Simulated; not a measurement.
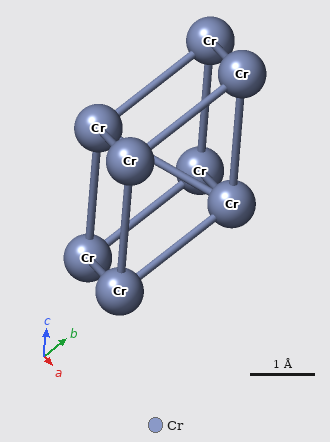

Figure 1. The structure (ball-and-stick view of the cell of the calculation, seen slightly off an axis).

Single-point calculation of Cr

- system: Cr (1 atom in the cell)
- method: DFT, PBE, plane waves, PAW, no spin polarisation

The structure derives from an entry of the Crystallography Open Database.

Input:
```yaml
crystal:
  lattice:
    - [2.4147516485, 0.0, 0.0]
    - [-0.8049172162, 2.2766496874, 0.0]
    - [0.8049172162, 1.1383248437, 1.9716364648]
  atoms:
    - { symbol: Cr, position: [0.0, 0.0, 0.0] }
basis:
  ecutwfc: 420
kpoints:
  mp_grid: { grid: [15, 15, 17] }
hamiltonian:
  xc: pbe
scf:
  occupations: { method: gaussian, width: 0.1 }
output:
  forces: true
  eigenvalues: true
  stress: true
```

Launch command:
```bash
dft run input.yaml --threads 4 --pin off --max-ram 8192MiB --backend cpu --events-out ev --progress --plain --runs-dir out
```

Output:
```
Warning: crystal.symmetry: narrowed to the stabiliser of the k-point mesh — unitary ops 48 → 4; excluded 44 operations that carry a point of the 15×15×17 mesh (shift [0, 0, 0]) off the mesh (the run samples exactly the mesh kpoints.mp_grid names, as under crystal.symmetry.detect: false, and its converged state has the mesh's symmetry, not the crystal's; ε∞, the Born charges and the force constants of a linear response (`dielectric:` by the response, `phonons.method: dfpt`) are averaged over those of the crystal's operations that the state keeps within a tolerance, where `mesh_tensors`, `unaveraged_element` or `gamma_mean_max_change_ev_ang2` stands beside them; a row that `dielectric.field_direction` solves alone is averaged likewise, with nothing beside; a Γ-centred mesh of equal divisions is mapped onto itself by every operation and keeps the whole group, as does a half-shifted one under kpoints.further_shifts: images)
Engine: dft, x86_64-unknown-linux-gnu
Pseudopotentials: kind: paw
Pseudopotential: Cr, paw, valence charge 14, recommended cutoff 420 eV (normal), Cr.paw
Functional definition: PBE
  parameter kappa = 0.804
  parameter beta = 0.06672455060314922
  exchange = pbe_x(kappa = kappa, mu = beta*pi^2/3)
  correlation = pbe_c(beta = beta)
Crystal: 1 atoms, lattice volume = 10.839 Å³
Basis set: ecut = 420 eV, 201 PW (Γ), exchange–correlation on 36×36×36 points (8 copies of the dense FFT grid, shifted against one another)
Bands: 11, of which v1, the nominal top of the filled ones, is band 7 counted from 1 (6 counted from 0)
Symmetry: 4 space group operations
k-points: 1024 of 3825
Non-local potential: Cr, projectors of the file, l = 0: 3, l = 1: 2, l = 2: 3, l = 3: 1
PAW form: soft (Blöchl's): semilocal exchange-correlation on the pseudo side does not see the compensation charge
PAW one-centre angular grid: Cr, 590 points (default); XC on 64 Gauss nodes
Initial density: superposition of atomic densities (neutral atoms: chi_scale 0, normalization atom), corrected by the library's trained network
Initial wavefunctions: pseudopotential atomic-orbital guess
Functional: x = pbe(κ = 0.804, μ = 0.2195149727645171), c = pbe(β = 0.06672455060314922)
SCF iter   1: F=—  HF=-3377.696274 eV  |F-HF|=—  |Δ(HF+E_count)|=         —  Δρ=3.64e-3  dr2=3.24e-4  ethr=1.77e-3  ⟨swp⟩=3.9  Hψ=55662  notcnv=0
preconditioner: auto → none  [metal: Δε(μ)=0.003 eV  Ē_g=7.896 eV  σ=0.100 eV  W_gap=0.02  n_scr=0 (ndim 8)  ℏωp=27.6 eV  f_vac=0.000  D(μ)=0.72/eV (n_scr^D=12)]
SCF iter   2: F=—  HF=-3377.696593 eV  |F-HF|=—  |Δ(HF+E_count)|=   3.20e-4  Δρ=1.81e-3  dr2=6.17e-5  ethr=2.31e-6  ⟨swp⟩=2.0  Hψ=23872  notcnv=0
SCF iter   3: F=—  HF=-3377.696727 eV  |F-HF|=—  |Δ(HF+E_count)|=   1.33e-4  Δρ=8.76e-4  dr2=3.90e-5  ethr=4.41e-7  ⟨swp⟩=2.2  Hψ=16917  notcnv=0
SCF iter   4: F=—  HF=-3377.696734 eV  |F-HF|=—  |Δ(HF+E_count)|=   7.44e-6  Δρ=5.32e-5  dr2=1.67e-7  ethr=2.79e-7  ⟨swp⟩=2.7  Hψ=16714  notcnv=0
iter 5 did not close the SCF: its close was put off for the readings that it lacked (scf_convergence_deferred on its scf_iter line)
SCF iter   5: F=-3377.696734 eV  HF=-3377.696734 eV  |F-HF|=1.51e-9  |Δ(HF+E_count)|=   7.64e-9  Δρ=7.52e-6  dr2=1.48e-9  ethr=1.20e-9  ⟨swp⟩=2.5  Hψ=16055  notcnv=0
SCF iter   6: F=-3377.696734 eV  HF=-3377.696734 eV  |F-HF|=5.82e-11  |Δ(HF+E_count)|=   1.63e-9  Δρ=1.40e-6  dr2=1.06e-10  ethr=1.06e-11  ⟨swp⟩=1.4  Hψ=32048  notcnv=0
SCF 1 converged in 6 iterations: F = -3377.696734 eV  dr2 = 1.06e-10
  greatest PAW one-centre occupation: 1.000 electrons in one spin orbital (limit 2), on the Cr atom at site 0 (counted from 0), in its partial waves of l = 0
SCF converged after 6 iterations
Free energy (F): -3377.696734 eV
Harris-Foulkes:  -3377.696734 eV  (|F-HF|=5.82e-11)
Internal energy: -3377.693107 eV  (E = F + TS)
E sigma→0 (E₀):  -3377.694920 eV
Entropy (-TS):   -0.003627 eV (-3.627 meV/atom)
Fermi energy:    20.959677 eV
--- Per-component energies (eV) ---
  E_band       = -124.463894
  E_kinetic    = 345.537444
  E_local      = -1119.320462  (includes V_loc(G=0)·N_el)
  E_nonlocal   = 79.019595
  E_hartree    = 495.134110
  E_xc         = -140.951837
  E_vxc        = -179.922008  (∫ρ·V_xc dr)
  E_paw        = -1195.297518  (= ΣΔE_a)
  E_vpaw       = -240.047449  (= ΣTr[D̂ρ^β])
  E_aug_tail   = 0.000334  (compensation charges beyond the density's cutoff)
  E_ewald      = -1841.814771
  E_smearing   = -0.003627  (= −TS)
  E_closure    = 0.000000  (closes the sum)
  Σ components = -3377.696734   (vs F -3377.696734, Δ=0.00e0)
--- Forces (eV/Å), atoms counted from 1 ---
  atom   1  Cr     0.00000000     0.00000000     0.00000000
  max |Σ_I F_I| component: 6.16e-33 eV/Å
--- Stress (GPa, compression-positive) ---
       18.736626      -0.231264       0.000477
       -0.231264      18.573098       0.000674
        0.000477       0.000674      18.216799
  P = ⅓ Tr σ = 18.5088 GPa (185.088 kbar)
--- Band table (eV; the first three rows and the last of 1024) ---
  k-point 0: bands = ["-50.9857", "-21.6457", "-21.6417", "-21.6387", "12.8089", "19.9371", "19.9399", "19.9425", "22.1833", "22.1836", "43.7064"]
  k-point 1: bands = ["-50.9768", "-21.6854", "-21.6540", "-21.6390", "12.9700", "19.8771", "19.9289", "20.0507", "22.1089", "22.1880", "43.3587"]
  k-point 2: bands = ["-50.9513", "-21.7989", "-21.6886", "-21.6399", "13.4364", "19.6934", "19.8758", "20.3828", "21.9410", "22.2044", "42.3833"]
  k-point 1023: bands = ["-50.5398", "-22.4112", "-22.4001", "-22.3982", "16.2350", "16.2436", "23.5057", "23.5065", "23.5946", "31.6649", "32.3147"]
```

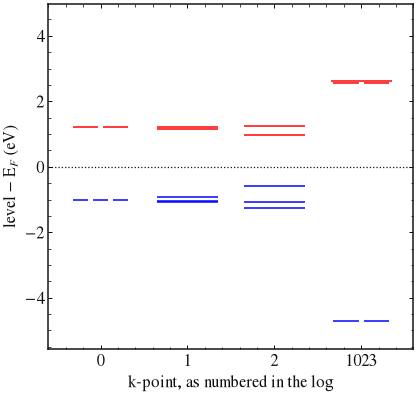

Figure 2. Kohn–Sham levels near the Fermi level (dotted) at the few k-points that the log prints; levels within 0.02 eV of each other stand side by side. The system is metallic on the full mesh.

Summary:

- outcome: converged
- space group (tolerance 0.01 Å): Im-3m (229)
- electrons treated: 14
- free energy: −3377.6967 eV
- Fermi energy: 20.960 eV
- gap on the k-point mesh: none (metallic)
- pressure: 18.51 GPa
- largest force (length of the vector): under 0.001 eV/Å
- hardware: 4 threads of Intel Xeon (Granite Rapids), 192 GiB of memory available, shared host
- wall time: 1.2 s (CPU time 3.7 s)
- peak memory: 0.47 GiB

Settings chosen away from the usual ones: hamiltonian.xc set to pbe (from lda). The program warns: the k-point mesh lowers the symmetry that the run can use. The run has no spin polarisation, so a magnetic state may lie lower. The cell is under a pressure of 18.5 GPa at this level, so it is not at its equilibrium volume.
